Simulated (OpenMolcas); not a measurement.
## Co²⁺: multiconfigurational calculation

Co²⁺, among 4 point charges of −2 e at 1.92 Å, tetrahedron (Td), whose field is part of the energies. Computed at this level: state-averaged CASSCF, active space 7 electrons in the shell 3d, basis ANO-RCC-VTZP, DKH2 scalar Hamiltonian, spin-orbit coupling by RASSI with atomic mean-field integrals (OpenMolcas).

**Input**
```
&GATEWAY
Coord
1

Co 0.0 0.0 0.0
Basis=ANO-RCC-VTZP
Group=NoSym
NoMove
AngMom=0.0 0.0 0.0
AMFI
XField
4 Angstrom 0
1.108513 1.108513 1.108513 -2.000000
1.108513 -1.108513 -1.108513 -2.000000
-1.108513 1.108513 -1.108513 -2.000000
-1.108513 -1.108513 1.108513 -2.000000
&SEWARD
&RASSCF
FileOrb=start.orb
Symmetry=1
Spin=4
nActEl=7 0 0
Inactive=9
Ras2=5
CIRoot=10 10 1
SDav=10
CIMx=300
Iter=120 100
PrWF=0.3
OrbListing=Nothing
MaxOrb=0
SupSym
1
15 10 11 12 13 14 27 28 29 30 31 32 33 34 35 36
>>> COPY $Project.JobIph JOB001
&RASSCF
FileOrb=start.orb
Symmetry=1
Spin=2
nActEl=7 0 0
Inactive=9
Ras2=5
CIRoot=40 40 1
SDav=40
CIMx=300
Iter=120 100
PrWF=0.3
OrbListing=Nothing
MaxOrb=0
SupSym
1
15 10 11 12 13 14 27 28 29 30 31 32 33 34 35 36
>>> COPY $Project.JobIph JOB002
&RASSI
NrOfJobIphs=2 10 40
1 2 3 4 5 6 7 8 9 10
1 2 3 4 5 6 7 8 9 10 11 12 13 14 15 16 17 18 19 20 21 22 23 24 25 26 27
28 29 30 31 32 33 34 35 36 37 38 39 40
IphNames
JOB001
JOB002
EJob
SpinOrbit
DIPRint=1.0
SOCoupling=1000.0
Subsets=2
Property=9
'ANGMOM' 1 'ANGMOM' 2 'ANGMOM' 3 'MLTPL  1' 1 'MLTPL  1' 2 'MLTPL  1' 3
'AMFI' 1 'AMFI' 2 'AMFI' 3
SOProperty=3
'ANGMOM' 1 'ANGMOM' 2 'ANGMOM' 3
```

The file start.orb holds starting orbitals from an earlier step. A driver script formed the levels outside the program, from RASSI's spin-orbit matrix and the active-space energies, averaged over the components of each term or state.

Hardware: 1 CPU thread, shared host.

**Log (extracts)**
```
--- SEWARD ---
Basis set label: CO.ANO-RCC...6S5P3D2F1G.

      Electronic valence basis set:
      ------------------
      Associated Effective Charge  27.000000 au
      Associated Actual Charge     27.000000 au
      Nuclear Model: Point charge

      Shell  nPrim  nBasis  Cartesian Spherical Contaminant
         s      21       6        X
         p      15       5        X
         d      10       3                 X
         f       6       2                 X
         g       4       1                 X
                  Relativistic Douglas-Kroll-Hess integrals:
                    - DKH order of Hamiltonian: 2
                    - DKH order of Properties : 0
                  Atomic mean-field integrals
--- RASSCF ---
Wave function specifications:
      -----------------------------

      Number of closed shell electrons          18
      Number of electrons in active shells       7
      Max number of holes in RAS1 space          0
      Max nr of electrons in RAS3 space          0
      Number of inactive orbitals                9
      Number of active orbitals                  5
      Number of secondary orbitals              45
      Spin quantum number                      1.5
      State symmetry                             1
Orbital specifications:
      -----------------------

      Symmetry species                           1
                                                 a
      Frozen orbitals                            0
      Inactive orbitals                          9
      Active orbitals                            5
      RAS1 orbitals                              0
      RAS2 orbitals                              5
      RAS3 orbitals                              0
      Secondary orbitals                        45
      Deleted orbitals                           0
      Number of basis functions                 59
      Number of CSFs                            10
      Number of root(s) required                10
      Iter CI   SX   CI       RASSCF       Energy    max ROT     max BLB   max BLB  Level Ln srch  Step   QN
          iter iter root      energy       change     param      element    value   shift minimum  type update
 Nr of preliminary CI iterations:   1
      Total energies have been shifted. Add                -1000.00 au
        1   1   11    0  -395.34280497    0.00E+00  -9.29E-02   11  28 1  2.25E-01*  0.00   0.00    SX    NO
        2   1   12    0  -395.36154286   -1.87E-02* -6.71E-02    9  23 1  2.26E-01*  0.23   0.00    SX    NO
        3   1   11    0  -395.37750916   -1.60E-02*  5.46E-02    8  22 1 -1.64E-01*  0.01   0.00    SX    NO
        4   1   11    0  -395.38114419   -3.64E-03*  4.95E-02    9  23 1  1.44E-01*  0.19   0.00    SX    NO
        5   1   11    0  -395.38736033   -6.22E-03*  2.01E-02    8  22 1 -1.21E-01*  0.03   0.56    LS   YES
        6   1   10    0  -395.39867213   -1.13E-02*  2.41E-03    8  22 1 -1.26E-02*  0.09   1.09    QN   YES
        7   1    9    0  -395.39876580   -9.37E-05*  1.36E-04    9  23 1 -6.01E-04*  0.10   1.03    QN   YES
        8   1    7    0  -395.39876609   -2.85E-07*  5.18E-05   12  29 1 -1.03E-04*  0.10   1.16    QN   YES
        9   1    6    0  -395.39876610   -1.45E-08* -7.50E-06    8  22 1  1.62E-05   0.10   1.10    QN   YES
       10   1    4    0  -395.39876610   -2.96E-10   3.54E-07    7  21 1  3.08E-06   0.10   1.09    QN   YES
      Convergence after 10 iterations
       11   1    4    0  -395.39876610   -7.50E-12   3.54E-07    7  21 1  2.58E-07   0.10   1.09    QN   YES
      Natural orbitals and occupation numbers for root  1
      sym 1:   1.000000   1.000000   2.000000   1.000000   2.000000
      Natural orbitals and occupation numbers for root  2
      sym 1:   1.139272   1.860728   1.860728   1.000000   1.139272
      Natural orbitals and occupation numbers for root  3
      sym 1:   1.141944   1.000000   1.141944   1.858056   1.858056
::    RASSCF root number  1 Total energy:  -1395.43970059
::    RASSCF root number  2 Total energy:  -1395.42667355
::    RASSCF root number  3 Total energy:  -1395.42667355
::    RASSCF root number  4 Total energy:  -1395.42667355
::    RASSCF root number  5 Total energy:  -1395.41648574
::    RASSCF root number  6 Total energy:  -1395.41648574
::    RASSCF root number  7 Total energy:  -1395.41648574
::    RASSCF root number  8 Total energy:  -1395.33949420
::    RASSCF root number  9 Total energy:  -1395.33949420
::    RASSCF root number 10 Total energy:  -1395.33949420
--- RASSCF ---
Wave function specifications:
      -----------------------------

      Number of closed shell electrons          18
      Number of electrons in active shells       7
      Max number of holes in RAS1 space          0
      Max nr of electrons in RAS3 space          0
      Number of inactive orbitals                9
      Number of active orbitals                  5
      Number of secondary orbitals              45
      Spin quantum number                      0.5
      State symmetry                             1
Orbital specifications:
      -----------------------

      Symmetry species                           1
                                                 a
      Frozen orbitals                            0
      Inactive orbitals                          9
      Active orbitals                            5
      RAS1 orbitals                              0
      RAS2 orbitals                              5
      RAS3 orbitals                              0
      Secondary orbitals                        45
      Deleted orbitals                           0
      Number of basis functions                 59
      Number of CSFs                            40
      Number of root(s) required                40
      Iter CI   SX   CI       RASSCF       Energy    max ROT     max BLB   max BLB  Level Ln srch  Step   QN
          iter iter root      energy       change     param      element    value   shift minimum  type update
 Nr of preliminary CI iterations:   1
      Total energies have been shifted. Add                -1000.00 au
        1   1    8    0  -395.27747315    0.00E+00   6.73E-03   10  27 1 -1.48E-02*  0.10   0.00    SX    NO
        2   1   11    0  -395.27766275   -1.90E-04*  4.27E-03    7  21 1 -1.72E-02*  0.08   0.00    SX    NO
        3   1   11    0  -395.27769498   -3.22E-05*  4.16E-03    7  21 1  1.28E-02*  0.09   0.00    SX    NO
        4   1   11    0  -395.27772168   -2.67E-05* -3.75E-03    7  21 1 -1.22E-02*  0.08   0.00    SX    NO
        5   1   11    0  -395.27774094   -1.93E-05* -1.78E-03    7  21 1  1.11E-02*  0.09   0.52    LS   YES
        6   1    7    0  -395.27784646   -1.06E-04*  3.52E-05   10  27 1 -8.76E-05   0.09   1.01    QN   YES
        7   1    5    0  -395.27784647   -1.44E-08*  1.81E-06    7  21 1 -1.37E-05   0.09   1.04    QN   YES
        8   1    3    0  -395.27784647   -1.41E-10   2.64E-07    7  21 1 -2.01E-06   0.09   1.15    QN   YES
      Convergence after  8 iterations
        9   1    3    0  -395.27784647   -5.68E-12   2.64E-07    7  21 1 -1.41E-07   0.09   1.15    QN   YES
      Natural orbitals and occupation numbers for root  1
      sym 1:   1.094526   1.080714   1.811249   1.193523   1.819988
      Natural orbitals and occupation numbers for root  2
      sym 1:   1.165128   1.151316   1.819988   1.052319   1.811249
      Natural orbitals and occupation numbers for root  3
      sym 1:   1.169390   1.159781   1.621506   1.243673   1.805650
::    RASSCF root number  1 Total energy:  -1395.34561407
::    RASSCF root number  2 Total energy:  -1395.34561407
::    RASSCF root number  3 Total energy:  -1395.34385046
::    RASSCF root number  4 Total energy:  -1395.34385046
::    RASSCF root number  5 Total energy:  -1395.34385046
::    RASSCF root number  6 Total energy:  -1395.34143242
::    RASSCF root number  7 Total energy:  -1395.33913730
::    RASSCF root number  8 Total energy:  -1395.33913730
::    RASSCF root number  9 Total energy:  -1395.33913730
::    RASSCF root number 10 Total energy:  -1395.31785486
::    RASSCF root number 11 Total energy:  -1395.31785486
::    RASSCF root number 12 Total energy:  -1395.31785486
::    RASSCF root number 13 Total energy:  -1395.31594659
::    RASSCF root number 14 Total energy:  -1395.31594659
::    RASSCF root number 15 Total energy:  -1395.31594659
::    RASSCF root number 16 Total energy:  -1395.30956054
::    RASSCF root number 17 Total energy:  -1395.30956054
::    RASSCF root number 18 Total energy:  -1395.30861159
::    RASSCF root number 19 Total energy:  -1395.30861159
::    RASSCF root number 20 Total energy:  -1395.30861159
::    RASSCF root number 21 Total energy:  -1395.30628689
::    RASSCF root number 22 Total energy:  -1395.30628689
::    RASSCF root number 23 Total energy:  -1395.30628689
::    RASSCF root number 24 Total energy:  -1395.30041604
::    RASSCF root number 25 Total energy:  -1395.30041604
::    RASSCF root number 26 Total energy:  -1395.30041604
::    RASSCF root number 27 Total energy:  -1395.29408812
::    RASSCF root number 28 Total energy:  -1395.29408812
::    RASSCF root number 29 Total energy:  -1395.23024428
::    RASSCF root number 30 Total energy:  -1395.22873437
--- RASSI ---
SPIN-FREE ENERGIES:
  (Shifted by EMIN (a.u.) =      -1395.4397005896)

 SF State       Relative EMIN(au)   Rel lowest level(eV)    D:o, cm**(-1)      L_eff

     1             0.0000000000        0.0000000000              0.0000         3.0
     2             0.0130270390        0.3544837891           2859.1046         3.0
     3             0.0130270390        0.3544837891           2859.1046         3.0
     4             0.0130270390        0.3544837891           2859.1046         3.0
     5             0.0232148539        0.6317083552           5095.0715         3.0
     6             0.0232148539        0.6317083552           5095.0715         3.0
     7             0.0232148539        0.6317083552           5095.0715         3.0
    11             0.0940865216        2.5602246811          20649.6047         4.0
    12             0.0940865216        2.5602246811          20649.6047         4.0
    13             0.0958501272        2.6082148328          21036.6713         4.0
    14             0.0958501272        2.6082148328          21036.6713         4.0
    15             0.0958501272        2.6082148328          21036.6713         4.0
    16             0.0982681720        2.6740131845          21567.3708         4.0
     8             0.1002063917        2.7267548281          21992.7609         1.0
     9             0.1002063917        2.7267548281          21992.7609         1.0
    10             0.1002063917        2.7267548281          21992.7609         1.0
    17             0.1005632863        2.7364664258          22071.0902         4.0
    18             0.1005632863        2.7364664258          22071.0902         4.0
    19             0.1005632863        2.7364664258          22071.0902         4.0
    20             0.1218457274        3.3155911517          26742.0461         4.0
    21             0.1218457274        3.3155911517          26742.0461         4.0
    22             0.1218457274        3.3155911517          26742.0461         4.0
    23             0.1237539971        3.3675178138          27160.8629         4.7
    24             0.1237539971        3.3675178138          27160.8629         4.7
    25             0.1237539971        3.3675178138          27160.8629         4.7
    26             0.1301400456        3.5412910462          28562.4385         4.4
    27             0.1301400456        3.5412910462          28562.4385         4.4
    28             0.1310890020        3.5671134668          28770.7104         3.2
    29             0.1310890020        3.5671134668          28770.7104         3.2
    30             0.1310890020        3.5671134668          28770.7104         3.2
    31             0.1334137041        3.6303718326          29280.9235         4.8
    32             0.1334137041        3.6303718326          29280.9235         4.8
    33             0.1334137041        3.6303718326          29280.9235         4.8
    34             0.1392845520        3.7901257427          30569.4257         2.6
    35             0.1392845520        3.7901257427          30569.4257         2.6
    36             0.1392845520        3.7901257427          30569.4257         2.6
    37             0.1456124666        3.9623170696          31958.2424         3.1
    38             0.1456124666        3.9623170696          31958.2424         3.1
    39             0.2094563138        5.6995966571          45970.3473         3.0
    40             0.2109662158        5.7406831823          46301.7324         3.0
Eigenvalues of complex Hamiltonian:
   -----------------------------------
  (Shifted by EMIN (a.u.) =      -1395.4397005896)

 SO State       Relative EMIN(au)   Rel lowest level(eV)    D:o, cm**(-1)     J-value

     1            -0.0008714877        0.0000000000              0.0000         3.1
     2            -0.0008714877        0.0000000000              0.0000         3.1
     3            -0.0008714877        0.0000000000              0.0000         3.1
     4            -0.0008714877        0.0000000000              0.0000         3.1
     5             0.0112684296        0.3303439771           2664.4039         3.7
     6             0.0112684296        0.3303439771           2664.4039         3.7
     7             0.0112684296        0.3303439771           2664.4039         2.9
     8             0.0112684296        0.3303439771           2664.4039         2.9
     9             0.0120497810        0.3516056330           2835.8907         3.1
    10             0.0120497810        0.3516056330           2835.8907         3.1
    11             0.0134841054        0.3906355885           3150.6885         2.5
    12             0.0134841054        0.3906355885           3150.6885         2.6
    13             0.0134841054        0.3906355885           3150.6885         2.6
    14             0.0134841054        0.3906355885           3150.6885         2.7
    15             0.0138463681        0.4004932572           3230.1960         2.6
    16             0.0138463681        0.4004932572           3230.1960         2.6
    17             0.0201876811        0.5730491766           4621.9533         3.3
    18             0.0201876811        0.5730491766           4621.9533         3.3
    19             0.0224701551        0.6351584563           5122.8984         2.5
    20             0.0224701551        0.6351584563           5122.8984         2.7
    21             0.0224701551        0.6351584563           5122.8984         3.0
    22             0.0224701551        0.6351584563           5122.8984         2.9
    23             0.0251368570        0.7077231116           5708.1719         2.2
    24             0.0251368570        0.7077231116           5708.1719         2.2
    25             0.0257891953        0.7254741421           5851.3436         1.6
    26             0.0257891953        0.7254741421           5851.3436         1.7
    27             0.0257891953        0.7254741421           5851.3436         1.9
    28             0.0257891953        0.7254741421           5851.3436         1.9
    29             0.0928802016        2.5511134287          20576.1174         3.5
    30             0.0928802016        2.5511134287          20576.1174         3.6
    31             0.0928802016        2.5511134288          20576.1174         3.6
    32             0.0928802016        2.5511134288          20576.1174         3.6
    33             0.0938597882        2.5777693371          20791.1118         3.5
    34             0.0938597882        2.5777693371          20791.1118         3.5
    35             0.0968704982        2.6596949301          21451.8863         2.9
    36             0.0968704982        2.6596949301          21451.8863         2.9
    37             0.0968704982        2.6596949301          21451.8863         3.2
    38             0.0968704982        2.6596949301          21451.8863         3.2
    39             0.0988235071        2.7128390103          21880.5222         1.6
    40             0.0988235071        2.7128390103          21880.5222         2.4
    41             0.0988235071        2.7128390103          21880.5222         1.5
Weights of the five most important spin-orbit-free states for each spin-orbit state.

 SO State  Total energy (au)           Spin-free states, spin, and weights
 -------------------------------------------------------------------------------------------------------
    1        -0.000871       1 1.5  0.9474    2 1.5  0.0204    3 1.5  0.0185    4 1.5  0.0119   17 0.5  0.0004
    2        -0.000871       1 1.5  0.9474    3 1.5  0.0208    2 1.5  0.0154    4 1.5  0.0146   18 0.5  0.0004
    3        -0.000871       1 1.5  0.9474    2 1.5  0.0223    4 1.5  0.0164    3 1.5  0.0121   17 0.5  0.0004
    4        -0.000871       1 1.5  0.9474    4 1.5  0.0249    3 1.5  0.0163    2 1.5  0.0096   19 0.5  0.0005
    5         0.011268       4 1.5  0.4730    3 1.5  0.2436    2 1.5  0.2064    7 1.5  0.0331    5 1.5  0.0274
    6         0.011268       4 1.5  0.4740    3 1.5  0.2547    2 1.5  0.1943    7 1.5  0.0320    5 1.5  0.0272
    7         0.011268       2 1.5  0.4111    3 1.5  0.3699    4 1.5  0.1420    6 1.5  0.0352    5 1.5  0.0227
    8         0.011268       2 1.5  0.4188    3 1.5  0.3625    4 1.5  0.1417    6 1.5  0.0348    5 1.5  0.0221
    9         0.012050       4 1.5  0.3222    2 1.5  0.3222    3 1.5  0.3222    6 1.5  0.0108    7 1.5  0.0108
   10         0.012050       3 1.5  0.3222    4 1.5  0.3222    2 1.5  0.3222    7 1.5  0.0108    6 1.5  0.0108
   11         0.013484       4 1.5  0.4965    2 1.5  0.2079    3 1.5  0.1953    1 1.5  0.0503    7 1.5  0.0204
   12         0.013484       2 1.5  0.4694    4 1.5  0.3627    3 1.5  0.0676    1 1.5  0.0503    5 1.5  0.0226
```

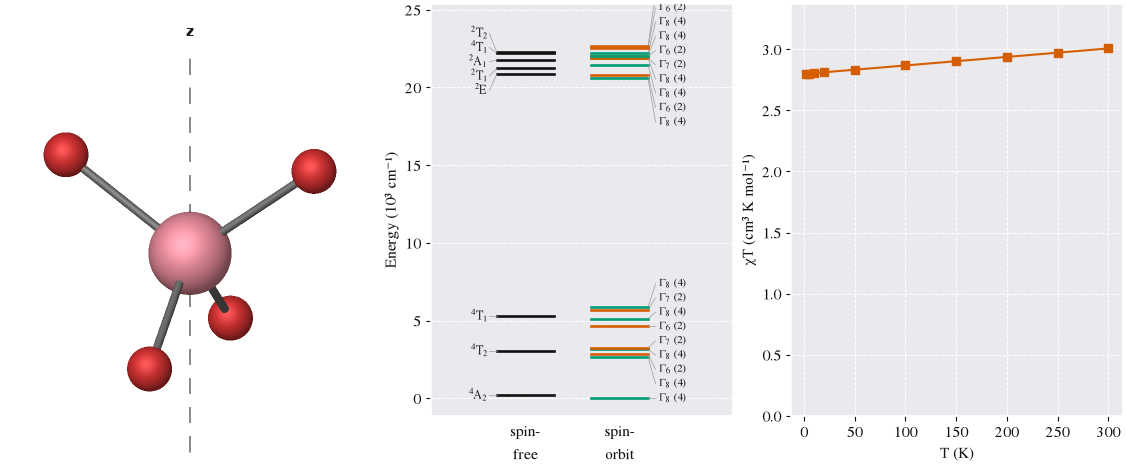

Fig. 1: Co²⁺ (3d⁷) among 4 point charges of −2 e at 1.92 Å, arranged as: tetrahedron (Td), with its levels and susceptibility. Labels give the representation in O, Td, D4 or D3 as the site allows (double group for half-integer spin) where it could be assigned and, in brackets, the degeneracy; spin-free states, where drawn, share the zero of the spin-orbit levels. Powder susceptibility by Van Vleck's formula. The ground level is Γ₈, 4-fold degenerate, 100 % from states of spin multiplicity 4. The next level lies at 2,660 cm⁻¹ (Γ₈). The lowest spin-free state is ⁴A₂, from the free-ion F term; of the same spin there follow at 2,860 cm⁻¹ (⁴T₂), 5,100 cm⁻¹ (⁴T₁) and 22,000 cm⁻¹ (⁴T₁) above it. χT is 2.80 cm³ K mol⁻¹ at 2 K and 3.01 at 300 K, an effective moment of 4.90 μB.

**Summary**

- outcome: converged
- energy of the lowest spin-free term: −1395.43970 hartree
- energy of the lowest spin-orbit level: −1395.44057 hartree
- largest spread among components of a term: 0.0 cm⁻¹
- wall time: 12 s

**Remarks**

Without dynamic correlation the splittings between terms come out too large, often by 20 to 50 %. Caveats: point charges lack covalency, field too small at true ligand charges.
